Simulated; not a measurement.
# Bands by layer and vacuum level of monolayer VClO, part 4 of 4

Aim: the bands that angle-resolved photoemission would see on monolayer VClO, and the vacuum level.

DFT, PBEsol+U, plane-wave PAW, default files, scalar-relativistic.

So far, gap on the k-mesh (eV): step 3 (relaxing the atoms) 1.50; step 4 (bands by layer) 1.50.

## (5) Before relaxation

The unrelaxed cell shows how much of the result comes from relaxation.

Input file input.yaml:

```yaml
crystal:
  lattice:
    - [3.3, 0.0, 0.0]
    - [0.0, 3.78, 0.0]
    - [0.0, 0.0, 20.187378]
  atoms:
    - { symbol: Cl, position: [0.5, 0.5, 0.628480727] }
    - { symbol: V, position: [0.0, 0.5, 0.544981968], spin: 2.0 }
    - { symbol: O, position: [0.0, 0.0, 0.517945768] }
    - { symbol: O, position: [0.5, 0.5, 0.482054232] }
    - { symbol: V, position: [0.5, 0.0, 0.455018032], spin: 2.0 }
    - { symbol: Cl, position: [0.0, 0.0, 0.371519273] }
magnetization:
  spin_polarized: true
kpoints:
  mp_grid: { grid: [8, 8, 1] }
scf:
  occupations: { method: fermi_dirac, width: 0.02 }
  n_extra_bands: 8
hamiltonian:
  xc: pbesol
  pseudopotentials: { kind: paw }
  hubbard: [{ species: V, l: d, u_eff: 3.25 }]
output:
  forces: true
  write_potential: true
  volumetric_format: []
  efg: { contact_densities: true }
  dos:
    projected: true
    de: 0.05
    e_range: [-30, 12]
    method: { smearing: { sigma: 0.12, scheme: gaussian } }
  eigenstates:
    kpoints:
      - [0.5, 0.0, 0.0]
      - [0.45833333, 0.0, 0.0]
      - [0.41666667, 0.0, 0.0]
      - [0.375, 0.0, 0.0]
      - [0.33333333, 0.0, 0.0]
      - [0.29166667, 0.0, 0.0]
      # [... 40 more points ...]
      - [0.5, 0.08333333, 0.0]
      - [0.5, 0.04166667, 0.0]
    e_range: [-8.0, 6.0]
    unfold:
      supercell_matrix: [[1, 0, 0], [0, 1, 0], [0, 0, 1]]
      layers:
        axis: 3
        edges: [0.173376, 0.436255, 0.563745, 0.564736, 0.826624]
```

On the command line:

```
> dft run input.yaml --threads 4 --pin off --max-ram 12288MiB --backend cpu --events-out ev --progress --plain --runs-dir out
```

Numbers of over 12 decimals in the logs are rounded to 6 here.

Output:

```text
[...]
Crystal: 6 atoms, lattice volume = 251.817 Å³
Basis set: ecut = 420 eV, 4977 PW (Γ), exchange–correlation on 48×54×270 points (8 copies of the dense FFT grid, shifted against one another)
Bands: 34, of which v1, the nominal top of the filled ones, is band 26 counted from 1 (25 counted from 0)
Symmetry: 8 space group operations
[...]
k-points: 25 of 64
[...]
Starting moments: Σ|m| = 4 μB on 2 of 6 sites
[...]
SCF iter   1: F=—  HF=-9016.640581 eV  |F-HF|=—  |Δ(HF+E_count)|=         —  Δρ=3.90e-2 (↑3.90e-2 ↓3.68e-2)  dr2=1.47e1  dr2_m=3.14e-1  M=4.000 μB ∫|m|=4.369 μB  β_m=0.30  ethr=3.10e-3  ⟨swp⟩=9.8  Hψ=8623  notcnv=0
[...]
SCF iter  24: F=-9015.553135 eV  HF=-9015.553135 eV  |F-HF|=1.24e-8  |Δ(HF+E_count)|=   3.78e-9  Δρ=7.82e-7 (↑7.70e-7 ↓7.82e-7)  dr2=1.32e-8  dr2_m=9.79e-11  M=4.000 μB ∫|m|=4.195 μB  ethr=2.68e-12  ⟨swp⟩=5.6  Hψ=10001  notcnv=0
SCF 1 converged in 24 iterations: F = -9015.553135 eV  dr2 = 1.32e-8
[...]
Symmetry: 4 space group operations
[...]
SCF iter   4: F=-9015.553135 eV  HF=-9015.553135 eV  |F-HF|=1.02e-10  |Δ(HF+E_count)|=   1.27e-7  Δρ=1.55e-7 (↑1.55e-7 ↓1.31e-7)  dr2=1.44e-10  dr2_m=9.66e-12  M=4.000 μB ∫|m|=4.195 μB  ethr=1.92e-10  ⟨swp⟩=1.0  Hψ=3600  notcnv=0
[...]
k-points: 25 of 64 (time reversal used)
[...]
SCF iter   4: F=-9015.553135 eV  HF=-9015.553135 eV  |F-HF|=3.18e-9  |Δ(HF+E_count)|=   1.31e-7  Δρ=7.22e-7 (↑7.22e-7 ↓5.18e-7)  dr2=3.50e-9  dr2_m=6.02e-11  M=4.000 μB ∫|m|=4.195 μB  ethr=1.92e-10  ⟨swp⟩=1.0  Hψ=3600  notcnv=0
[...]
SCF converged after 24 iterations
[...]
Magnetization: 4.0000 μB (28.0000 up, 24.0000 down)
Absolute magnetization: 4.1949 μB (∫|ρ↑−ρ↓|, with the PAW one-centre terms)
[...]
Per-site moments (μB) at R_I (Å): [(-0.011746, 0.972995), (1.531536, 0.811482), (-0.016695, 0.811482), (-0.016695, 0.811482), (1.531536, 0.811482), (-0.011746, 0.972995)]
Free energy (F): -9015.553135 eV
[...]
Internal energy: -9015.553135 eV  (E = F + TS)
E sigma→0 (E₀):  -9015.553135 eV
Fermi energy:    -0.747508 eV
[...]
--- Forces (eV/Å), atoms counted from 1 ---
  atom   1  Cl     0.00000000     0.00000000     0.19119658
  atom   2  V      0.00000000     0.00000000    -0.00442548
  atom   3  O      0.00000000     0.00000000    -0.04212899
  atom   4  O      0.00000000     0.00000000     0.04212899
  atom   5  V      0.00000000     0.00000000     0.00442548
  atom   6  Cl     0.00000000     0.00000000    -0.19119658
  max |Σ_I F_I| component: 1.97e-31 eV/Å
[...]
atom   1  Cl V_zz =    -6.458875   η = 0.2048   by run symmetry: allowed
[...]
atom   2  V  V_zz =    -7.168511   η = 0.5037   by run symmetry: allowed
[...]
atom   3  O  V_zz =    +1.851451   η = 0.0154   by run symmetry: allowed
[...]
atom   4  O  V_zz =    +1.851451   η = 0.0154   by run symmetry: allowed
[...]
atom   5  V  V_zz =    -7.168511   η = 0.5037   by run symmetry: allowed
[...]
atom   6  Cl V_zz =    -6.458875   η = 0.2048   by run symmetry: allowed
[...]
--- Band table (eV; the first three rows and the last of 50) ---
  k-point 0 ↑: bands = [... 22 lower, -3.6004, -3.5247, -3.1078, -3.0819, -2.6770, -2.1138, 0.9926, 1.3420, ... 4 higher]
  k-point 1 ↑: bands = [... 22 lower, -3.7530, -3.6769, -3.1034, -2.6741, -2.5453, -2.0746, 0.6910, 0.9268, ... 4 higher]
  k-point 2 ↑: bands = [... 22 lower, -3.7827, -3.7450, -3.0879, -2.2406, -2.1332, -2.1184, 0.4140, 0.6242, ... 4 higher]
  k-point 24 ↓: bands = [... 22 lower, -3.8322, -3.8322, 1.2219, 1.2219, 2.6948, 2.6948, 3.1229, 3.1229, ... 4 higher]
Occupation matrices written to <dir>
```

Wall time 48 s (4 threads of Intel Xeon Platinum 8488C (Sapphire Rapids), shared host); peak memory 1.5 GiB.

Numbers from this step:

```
free energy                                                         : -9015.5531 eV
Fermi energy                                                        : -0.7475 eV
absolute magnetization                                              : 4.195 μB
site moments                                                        : -0.01175, 1.532, -0.01669, -0.01669, 1.532, -0.01175 μB
gap on the k-mesh                                                   : 1.477 eV
ionisation potential, upper face                                    : 6.525 eV
upper vacuum level less the lowest empty level (Kohn–Sham affinity) : 5.048 eV
ionisation potential, lower face                                    : 6.525 eV
```

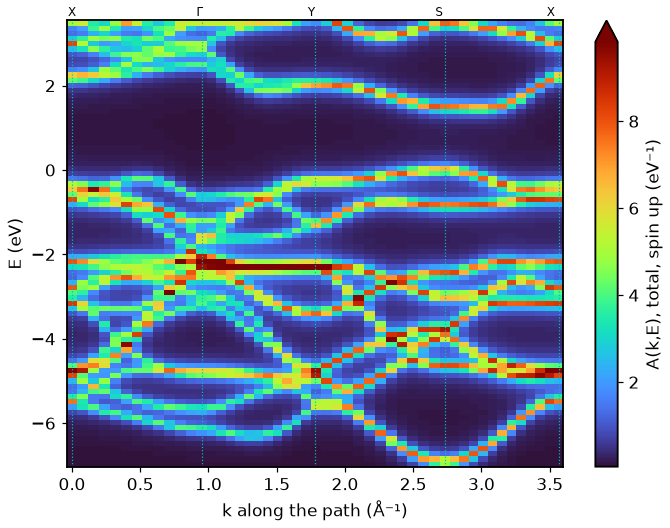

A(k,E), total, spin up over k along the path and E. Zero: valence-band maximum.

Peaks of A(k,E) at the labelled points: for each region the eleven nearest the zero at most, each over 6 % of that point's highest, and the highest may be left out; weight and spread sum the levels within three half widths or 0.3 eV, so near peaks share levels. Peaks of the spectral function, the first 40 of 122 rows:

| point | weight on | E (eV) | A (1/eV) | weight near the peak | rms spread of levels (eV) |
| --- | --- | --- | --- | --- | --- |
| X | total | -3.15 | 9.954 | 4 | 0.1 |
| X | total | -2.95 | 11.78 | 8 | 0.185 |
| X | total | -2.81 | 12.13 | 6 | 0.124 |
| X | total | -2.67 | 10.67 | 6 | 0.124 |
| X | total | -2.19 | 8.717 | 2 | 0 |
| X | total | -1.63 | 8.374 | 2 | 0 |
| X | total | -0.69 | 8.629 | 4 | 0.143 |
| X | total | -0.39 | 8.566 | 4 | 0.143 |
| X | total | 2.21 | 8.149 | 2 | 0 |
| X | total | 2.99 | 8.718 | 2 | 0 |
| X | total | 3.37 | 9.902 | 4 | 0.094 |
| X | top | -3.15 | 3.808 | 1.659 | 0.099 |
| X | top | -2.95 | 3.974 | 1.89 | 0.144 |
| X | top | -2.19 | 2.448 | 0.572 | 0 |
| X | top | -1.63 | 3.894 | 0.957 | 0 |
| X | top | -0.69 | 1.073 | 0.694 | 0.134 |
| X | top | -0.39 | 1.942 | 0.694 | 0.134 |
| X | top | 2.21 | 1.155 | 0.285 | 0 |
| X | top | 2.99 | 0.727 | 0.157 | 0 |
| X | top | 3.37 | 1.412 | 0.569 | 0.094 |
| X | middle | -3.15 | 2.291 | 0.664 | 0.099 |
| X | middle | -2.81 | 8.999 | 3.833 | 0.097 |
| X | middle | -2.67 | 8.635 | 3.833 | 0.097 |
| X | middle | -2.19 | 3.786 | 0.848 | 0 |
| X | middle | -0.69 | 6.399 | 2.583 | 0.141 |
| X | middle | -0.39 | 4.646 | 2.583 | 0.141 |
| X | middle | 2.21 | 5.724 | 1.402 | 0 |
| X | middle | 2.99 | 7.178 | 1.667 | 0 |
| X | middle | 3.37 | 6.947 | 2.812 | 0.094 |
| Γ | total | -3.19 | 5.384 | 4 | 0.124 |
| Γ | total | -2.91 | 11.14 | 4 | 0.124 |
| Γ | total | -2.57 | 6.715 | 4 | 0.118 |
| Γ | total | -2.13 | 22.7 | 10 | 0.099 |
| Γ | total | -1.61 | 12.24 | 3 | 0.022 |
| Γ | total | -1.21 | 4.821 | 1 | 0 |
| Γ | total | -0.63 | 4.277 | 1 | 0 |
| Γ | total | 2.47 | 4.514 | 1 | 0 |
| Γ | total | 2.83 | 5.536 | 2 | 0.078 |
| Γ | total | 2.97 | 5.761 | 2 | 0.078 |
| Γ | total | 3.49 | 12.37 | 6 | 0.123 |

The planar mean, electrostatic potential oscillates, so the rows of the table below give means over windows of 1 Å about each position, cut where the curve ends. Its maxima inside the range that stand out by 2 % of the span (Å: eV): 8.2: -0.0219, 10.2: -7.58, 12.0: -0.0219. Its minima: 7.5: -3.61, 9.6: -8.91, 10.6: -8.91, 12.7: -3.61.

From the valence-band maximum. Table of planar mean, electrostatic potential by z; means over each step:

| z (Å) | planar mean, electrostatic potential (eV) |
| --- | --- |
| 0 | 6.53 |
| 1 | 6.53 |
| 2 | 6.53 |
| 3 | 6.53 |
| 4 | 6.52 |
| 5 | 6.51 |
| 6 | 6.18 |
| 7 | 0.615 |
| 8 | -1.75 |
| 9 | -5.11 |
| 10 | -8.19 |
| 11 | -6.33 |
| 12 | -1.51 |
| 13 | -0.938 |
| 14 | 5.86 |
| 15 | 6.50 |
| 16 | 6.52 |
| 17 | 6.52 |
| 18 | 6.53 |
| 19 | 6.53 |
| 20 | 6.53 |

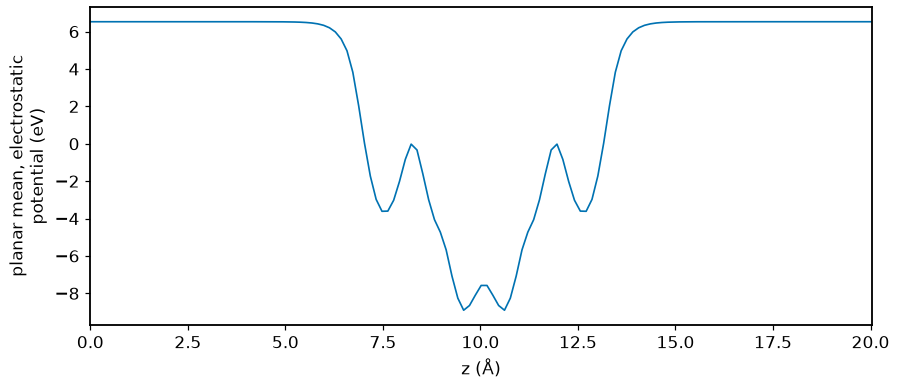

Planar mean, electrostatic potential against z.

Levels are drawn here with a half width of 0.08 eV, so heights of A(k,E) don't compare between steps with other widths.

The two runs compared:

| quantity | this run | base run | difference |
| --- | --- | --- | --- |
| ionisation potential, upper face (eV) | 6.525 | 6.5906 | -0.0656 |
| upper vacuum level less the lowest empty level (Kohn–Sham affinity) (eV) | 5.0479 | 5.0938 | -0.0459 |
| gap on the k-mesh (eV) | 1.4772 | 1.4968 | -0.0197 |

The two runs differ clearly in the ionisation potential, upper face: 6.53 eV against 6.59 eV.

## (6) Outcome

```
ionisation potential          : 6.59 eV
electron affinity (Kohn–Sham) : 5.09 eV
```

What this shows: The valence top of monolayer VClO lies 6.59 eV below the vacuum and the lowest empty level 5.09 eV. At 21.2 eV the valence spectrum has its highest listed peaks within 10.8 eV at 2.3 eV (Cl 3p), 2.8 eV (Cl 3p), 3.8 eV (Cl 3p) and 4.4 eV (mixed, Cl 3p leading). At 1486.7 eV the valence spectrum has its highest listed peaks within 13 eV at 2.3 eV (Cl 3p), 2.8 eV (Cl 3p), 3.8 eV (Cl 3p) and 4.4 eV (Cl 3p), and the deeper Cl 3s line at 14.5 eV is higher still. The shell named is the one with most of the intensity, cross sections included, not always the one with most states there. In the main run, from 1486.7 eV towards hard X-rays the Cl 3s share grows by 29 points, as its cross section falls more slowly with photon energy than those of the shells it gains on. With the starting positions, the ionisation potential moves from 6.59 to 6.53 eV. The state is magnetic, reached from one typed start. The in-plane lattice is the parent's, not this functional's own, and band edges are sensitive to such strain. The metal moments are parallel here, while many such compounds order antiferromagnetically, which changes gaps and band edges. The affinity uses the Kohn–Sham gap, which is too small, so the true affinity is lower and the true ionisation potential usually higher.

[Logs are printed without paths, hosts, clocks, repeated set-up lines and the standing remarks that a program may print on its own settings, such as how far it seeks lower states.]

[Hosts, paths, dates, database ids (printed as entryN), source tags and the programs' standing remarks are cut or masked in the printed files.]

[Maps of the electrostatic potential energy from the program leave out the sawtooth potential of an applied field or a dipole correction, so their vacuum need not be flat; work functions include it.]
